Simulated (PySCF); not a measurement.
# 1-Butyne: NMR shifts and electronic excitations at several levels of theory, part 3 of 3

PySCF 2.14.0. Atoms count from 0.

## Step 13: TDDFT and polarisability: BHandHLYP/def2-SVPD

What the job is given:

```
{"job": {"kind": "uv", "xc": "BHandHLYP", "basis": "def2-SVPD", "ip": true}, "charge": 0, "multiplicity": 1}
C      2.297359     0.043640     0.184750
C      1.127939    -0.271248     0.183276
C     -0.287500    -0.622240     0.171818
C     -1.192800     0.526321    -0.269381
H      3.335341     0.319019     0.187217
H     -0.575806    -0.963845     1.180746
H     -0.431053    -1.492304    -0.491593
H     -2.246854     0.212123    -0.260952
H     -0.940394     0.857586    -1.287222
H     -1.086051     1.391360     0.401267
```

Method: TDDFT BHandHLYP/def2-SVPD, vertical, gas phase, core orbitals frozen in the response.

Log:

```text
coarse grid: 8064 points
cycle   1  E = -155.7098313237  dE =  3.438e-01  |g| = 2.709e-01  |ddm| = 6.027e+00
cycle   2  E = -155.7262977368  dE = -1.647e-02  |g| = 1.530e-01  |ddm| = 1.458e+00
cycle   3  E = -155.7322007746  dE = -5.903e-03  |g| = 4.320e-02  |ddm| = 3.983e-01
cycle   4  E = -155.7324583041  dE = -2.575e-04  |g| = 3.154e-02  |ddm| = 1.142e-01
cycle   5  E = -155.7327108852  dE = -2.526e-04  |g| = 2.585e-03  |ddm| = 5.615e-02
cycle   6  E = -155.7327124574  dE = -1.572e-06  |g| = 7.292e-04  |ddm| = 9.688e-03
final grid: 77064 points
cycle   7  E = -155.7551459448  dE = -1.169e-05  |g| = 1.931e-03  |ddm| = 6.511e-02
cycle   8  E = -155.7551461398  dE = -1.950e-07  |g| = 1.752e-03  |ddm| = 7.110e-03
cycle   9  E = -155.7551469104  dE = -7.705e-07  |g| = 3.909e-04  |ddm| = 2.180e-03
cycle  10  E = -155.7551469451  dE = -3.478e-08  |g| = 1.218e-04  |ddm| = 7.446e-04
cycle  11  E = -155.7551469489  dE = -3.756e-09  |g| = 1.797e-05  |ddm| = 2.088e-04
cycle  12  E = -155.7551469490  dE = -9.487e-11  |g| = 2.899e-06  |ddm| = 4.119e-05
converged SCF energy = -155.7551469490

Static polarisability (au): isotropic 47.402, principal 37.966 40.890 63.351

Singlet excitations
state   eV       nm        f      main configurations
  1   6.4319    192.8   0.00000   H->L+4 0.31, H-1->L+2 0.29, H->L 0.13
  2   6.7274    184.3   0.00264   H->L+2 0.43, H-1->L+4 0.23, H-1->L 0.12
  3   6.7394    184.0   0.00043   H-1->L+2 0.60, H->L+4 0.14
  4   7.5882    163.4   0.02985   H->L 0.65, H->L+1 0.29
  5   7.6459    162.2   0.05534   H-1->L 0.71, H-1->L+1 0.23
  6   8.4547    146.6   0.01147   H->L+4 0.33, H->L+1 0.30, H->L+3 0.30
  7   8.4964    145.9   0.03729   H-1->L+1 0.38, H-1->L+3 0.26, H-1->L+4 0.24
  8   8.8827    139.6   0.00415   H->L+3 0.62, H->L+1 0.18, H->L+4 0.09
  9   8.9351    138.8   0.06441   H-1->L+3 0.62, H-1->L+1 0.23
 10   9.2132    134.6   0.21282   H-1->L+5 0.47, H-1->L+4 0.19, H-1->L+3 0.10

Triplet excitations (Tamm-Dancoff, eV): 5.2518 5.8124 5.8180 6.5278
Vertical ionisation energy (delta-SCF) = 9.9647 eV
```

Wall time 25 s (1 thread, shared host).

This run: HOMO -8.75 eV, LUMO 1.14 eV; lowest singlet 6.43 eV.

## Step 14: TDDFT and polarisability: CAM-B3LYP/def2-SVPD

Same as in step 13 but for these lines:

```diff
@@ -1,2 +1,2 @@
-{"job": {"kind": "uv", "xc": "BHandHLYP", "basis": "def2-SVPD", "ip": true}, "charge": 0, "multiplicity": 1}
+{"job": {"kind": "uv", "xc": "CAM-B3LYP", "basis": "def2-SVPD", "ip": true}, "charge": 0, "multiplicity": 1}
 C      2.297359     0.043640     0.184750
```

With the program's defaults for keys left out, this is: TDDFT CAM-B3LYP/def2-SVPD, vertical, gas phase, core orbitals frozen in the response.

Log:

```text
coarse grid: 8064 points
cycle   1  E = -155.7056428028  dE =  3.220e-01  |g| = 2.726e-01  |ddm| = 6.979e+00
cycle   2  E = -155.7187803484  dE = -1.314e-02  |g| = 1.813e-01  |ddm| = 1.484e+00
cycle   3  E = -155.7271022084  dE = -8.322e-03  |g| = 3.948e-02  |ddm| = 4.499e-01
cycle   4  E = -155.7272660010  dE = -1.638e-04  |g| = 3.166e-02  |ddm| = 1.093e-01
cycle   5  E = -155.7275119394  dE = -2.459e-04  |g| = 3.230e-03  |ddm| = 6.709e-02
cycle   6  E = -155.7275143055  dE = -2.366e-06  |g| = 9.618e-04  |ddm| = 1.306e-02
final grid: 77064 points
cycle   7  E = -155.7620685368  dE = -1.985e-05  |g| = 2.596e-03  |ddm| = 6.678e-02
cycle   8  E = -155.7620686862  dE = -1.494e-07  |g| = 2.538e-03  |ddm| = 8.532e-03
cycle   9  E = -155.7620702715  dE = -1.585e-06  |g| = 5.189e-04  |ddm| = 3.092e-03
cycle  10  E = -155.7620703308  dE = -5.931e-08  |g| = 1.593e-04  |ddm| = 1.004e-03
cycle  11  E = -155.7620703370  dE = -6.245e-09  |g| = 2.628e-05  |ddm| = 2.806e-04
cycle  12  E = -155.7620703372  dE = -1.966e-10  |g| = 3.523e-06  |ddm| = 5.754e-05
converged SCF energy = -155.7620703372

Static polarisability (au): isotropic 48.064, principal 38.534 41.522 64.136

Singlet excitations
state   eV       nm        f      main configurations
  1   6.5037    190.6   0.00000   H->L+4 0.30, H-1->L+2 0.26, H->L 0.17
  2   6.7731    183.1   0.00333   H->L+2 0.44, H-1->L+4 0.21, H-1->L 0.15
  3   6.7898    182.6   0.00036   H-1->L+2 0.66, H->L+4 0.11, H->L 0.09
  4   7.4420    166.6   0.02923   H->L 0.60, H->L+1 0.34
  5   7.5061    165.2   0.05195   H-1->L 0.66, H-1->L+1 0.27
  6   8.3505    148.5   0.01347   H->L+4 0.37, H->L+3 0.30, H->L+1 0.25
  7   8.4015    147.6   0.03828   H-1->L+1 0.33, H-1->L+4 0.28, H-1->L+3 0.26
  8   8.7863    141.1   0.00654   H->L+3 0.63, H->L+1 0.15, H->L+4 0.12
  9   8.8520    140.1   0.06650   H-1->L+3 0.63, H-1->L+1 0.20
 10   9.0961    136.3   0.05240   H->L+5 0.73

Triplet excitations (Tamm-Dancoff, eV): 5.3559 5.8636 5.8705 6.5520
Vertical ionisation energy (delta-SCF) = 10.1621 eV
```

Run time: 29 s. Hardware: 1 thread, shared host.

This run: HOMO -9.03 eV, LUMO 1.30 eV; lowest singlet 6.50 eV.

## Step 15: Comparing the runs: NMR shifts

Shifts (ppm), means over like atoms, with basis size and wall time:

```
             run    C1    C0    C3    C2    H5    H4    H7  functions   time
    PBE0/cc-pVDZ  81.9  68.3  15.9  15.6  2.10  1.56  1.04         86  4.5 s
    PBE0/cc-pVTZ  87.7  71.2  15.3  14.8  2.22  1.58  1.10        204   16 s
PBE0/aug-cc-pVDZ  81.7  64.9  15.4  15.6  2.30  1.69  1.17        146   10 s
   PBE0/IGLO-III  90.6  72.9  15.6  15.2  2.26  1.67  1.10        200   15 s
   PBE0/pcSseg-0  90.8  80.3  16.5  13.0  2.00  1.99  1.23         48  2.2 s
        measured     –     –  13.8  12.3  2.16     –  1.15          –      –
```

Measured: solution, not stated per compound (mostly CDCl3 or CCl4); Pretsch, Buehlmann, Badertscher, Structure Determination of Organic Compounds, 4th ed. (2009).

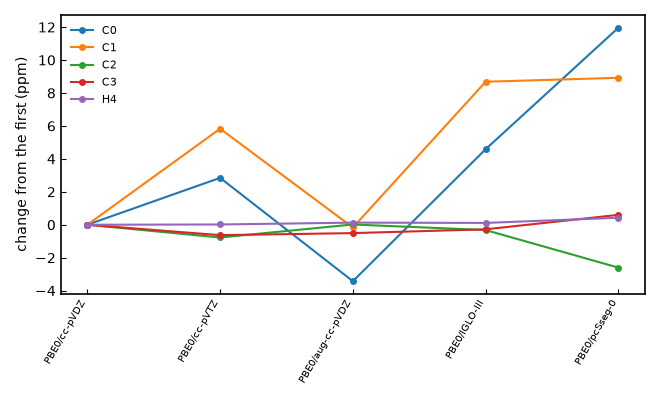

How five of the tabulated atoms move from run to run.

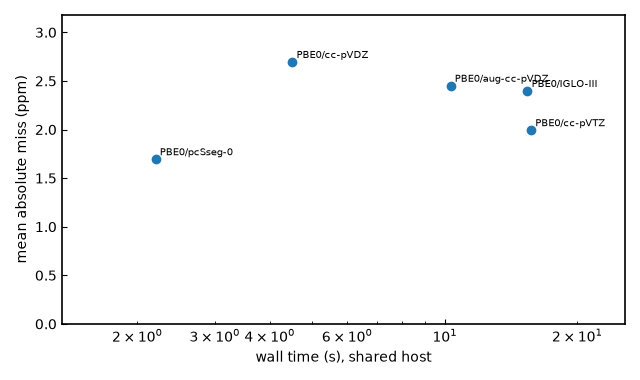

Cost against miss for the 2 measured 13C shifts.

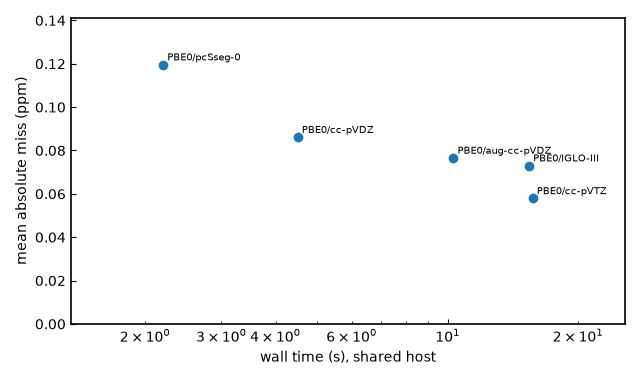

Cost against miss for the 2 measured 1H shifts.

## Step 16: Side by side: electronic excitations

Excitations and ground-state properties, with basis size and wall time:

| run | lowest singlet (eV) | brightest (eV) | f | gap (eV) | α (Å³) | μ (D) | functions | time |
| --- | --- | --- | --- | --- | --- | --- | --- | --- |
| HF/def2-SVPD | 6.08 | 9.93 | 0.586 | 13.05 | 6.86 | 0.77 | 128 | 4.8 s |
| LDA/def2-SVPD | 6.34 | 8.34 | 0.175 | 6.29 | 7.47 | 0.88 | 128 | 16 s |
| PBE/def2-SVPD | 6.31 | 8.25 | 0.143 | 6.27 | 7.38 | 0.83 | 128 | 33 s |
| B3LYP/def2-SVPD | 6.48 | 8.62 | 0.160 | 7.75 | 7.23 | 0.80 | 128 | 24 s |
| PBE0/def2-SVPD | 6.56 | 8.91 | 0.196 | 8.29 | 7.15 | 0.82 | 128 | 24 s |
| BHandHLYP/def2-SVPD | 6.43 | 9.21 | 0.213 | 9.89 | 7.02 | 0.78 | 128 | 25 s |
| CAM-B3LYP/def2-SVPD | 6.50 | 8.85 | 0.067 | 10.33 | 7.12 | 0.79 | 128 | 29 s |

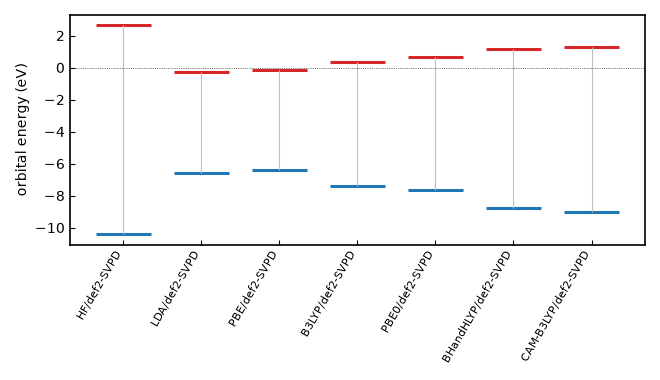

HOMO (blue) and LUMO (red) run by run.

Measured dipole: 0.78 D (gas; NIST CCCBDB Release 22 (SRD 101), experimental dipoles).

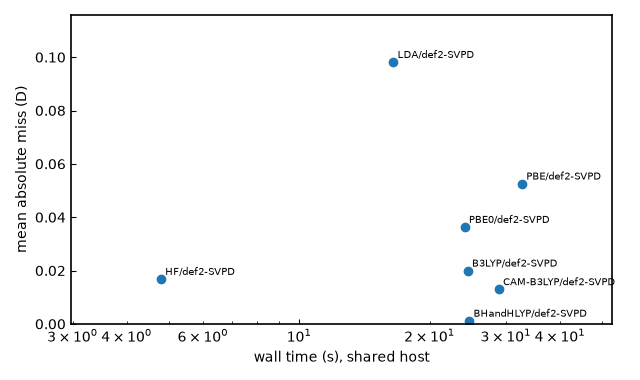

Cost against miss for the measured dipole.

Measured polarisability: 7.41 Å³ (gas; NIST CCCBDB Release 22 (SRD 101), experimental polarizabilities).

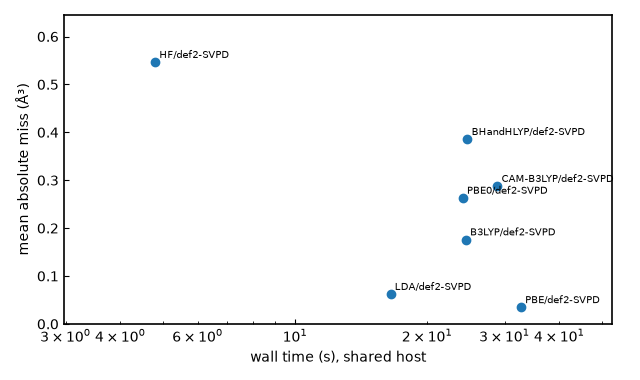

Cost against miss for the measured polarisability.

## Step 17: What came out

What follows sums up all 3 parts.

| quantity | value |
| --- | --- |
| point group | Cs |
| rotational constants (main isotopes) | 27.58, 4.51, 4.07 GHz |
| 13C shifts against TMS (PBE0/cc-pVDZ) | 81.9, 68.3, 15.9, 15.6 ppm |
| 1H shifts against TMS (PBE0/cc-pVDZ, means over atoms taken as alike) | 2.10, 1.56, 1.04 ppm |
| measured, and computed on the same scale | C2 δ 12.3, 15.6; C3 δ 13.8, 15.9; H5 δ 2.16, 2.10; H7 δ 1.15, 1.04 ppm |
| lowest singlet (HF/def2-SVPD) | 6.08 eV (204 nm), f = 0.000 |
| brightest single state of those computed | state 8, 9.93 eV, f = 0.586 |
| lowest triplet | 4.66 eV |
| vertical ionisation energy (ΔSCF) | 8.92 eV |
| range of the shift of C0 | 64.9 to 80.3 ppm |
| range of the lowest singlet | 6.08 to 6.56 eV |

Single values in the summary come from the first run of each kind that ended normally (PBE0/cc-pVDZ; HF/def2-SVPD), which need not be the best level. Over 3 steps the energy fell by 0.021 eV; of the close pairs, C1–C2 changed most, 1.469 to 1.458 Å. No frequency check was run at this level, so the end point may be a saddle. 2 measured 13C shifts can be compared: mean absolute error 2.7 ppm, mean signed error +2.7 ppm. Vibration, temperature and solvent are missing from the calculation, and it holds one conformer, so part of the miss against the measured shifts is not the functional's. The first singlet state (HOMO→LUMO+5 0.39, HOMO−1→LUMO+4 0.24) lies at 6.08 eV and is dark; of the 10 states computed, the strongest absorption comes from states 8 to 9 together at 9.93 eV. The lowest triplet lies 1.42 eV below the lowest singlet (triplets in Tamm-Dancoff, singlets in full TDDFT). At HF/def2-SVPD, the highest states lie near or above the ionisation energy, where they hang on the basis. ΔSCF puts the ionisation energy at 8.92 eV, 1.50 eV below −ε(HOMO). The dipole moment, 0.77 D, compares with 0.78 D measured. For the 2 measured 13C shifts, PBE0/pcSseg-0 misses least (1.7 ppm, 2.2 s) and PBE0/cc-pVDZ most (2.7 ppm, 4.5 s). The lowest singlet runs from 6.08 eV (HF/def2-SVPD) to 6.56 eV (PBE0/def2-SVPD), while the orbital gap spans 6.27 to 13.05 eV: the excitation energy moves far less from run to run than the orbital gap does. The lowest state need not be the same one in every run. The runs solved for a few states only, so the brightest column depends on that window. For the measured dipole, BHandHLYP/def2-SVPD misses least (0.00 D, 25 s) and LDA/def2-SVPD most (0.10 D, 16 s); the quickest, HF/def2-SVPD, misses by 0.02 D in 4.8 s. One molecule ranks no method: errors cancel, and vibration and temperature are missing from all runs.
